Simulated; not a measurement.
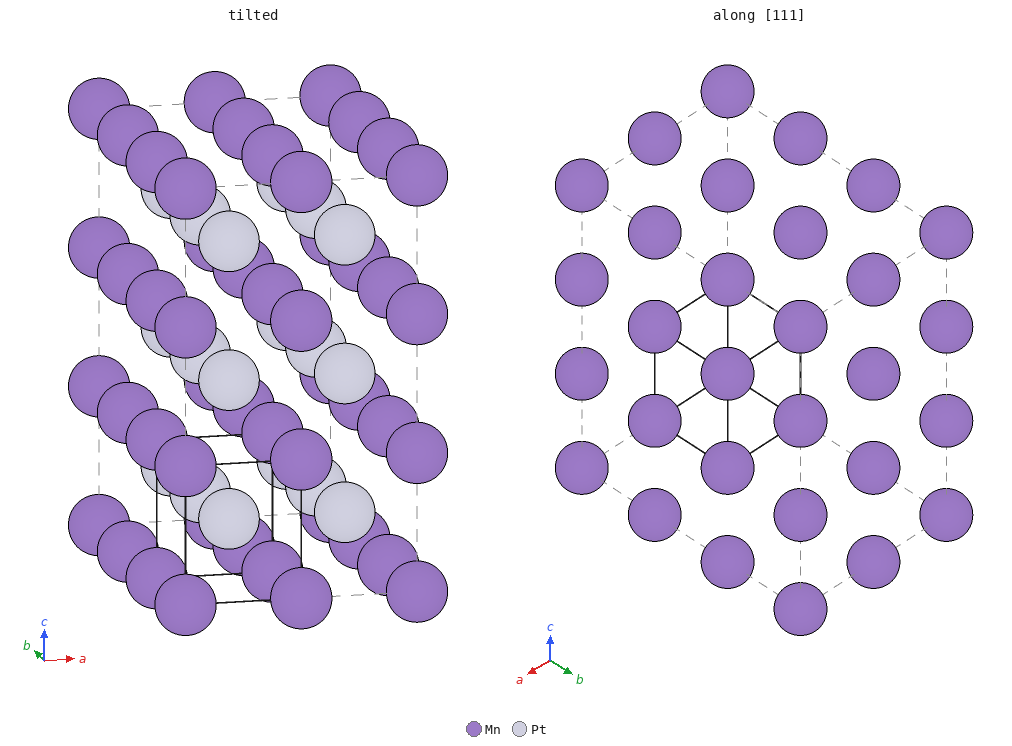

This spheres-only model is shown slightly off an axis and along [111]. A 2×3×3 array of cells is drawn; the conventional unit cell has the solid edges.

State composition, symmetry and coordination.

- It has the composition MnPt.
- The atoms follow space group P4/mmm (No. 123); the Bravais lattice is primitive tetragonal.
- One cell contains 1 Mn, 1 Pt, 2 atoms in all.
- Mn sits among eight Pt and four Mn in a distorted cuboctahedral arrangement. Pt is linked to eight Mn and four Pt in a distorted cuboctahedral arrangement.

It derives from a structure as deposited in the Crystallography Open Database. Earlier steps of the study may have refined or changed the cell and positions. The program was used for an electronic-structure calculation on it.

Cost: the PBE single point behind this (2 atoms in its input) took 69 s of wall time on one thread of Arm Neoverse V2, with a peak memory of 0.88 GiB. The host was shared with other jobs. The program was a development build.
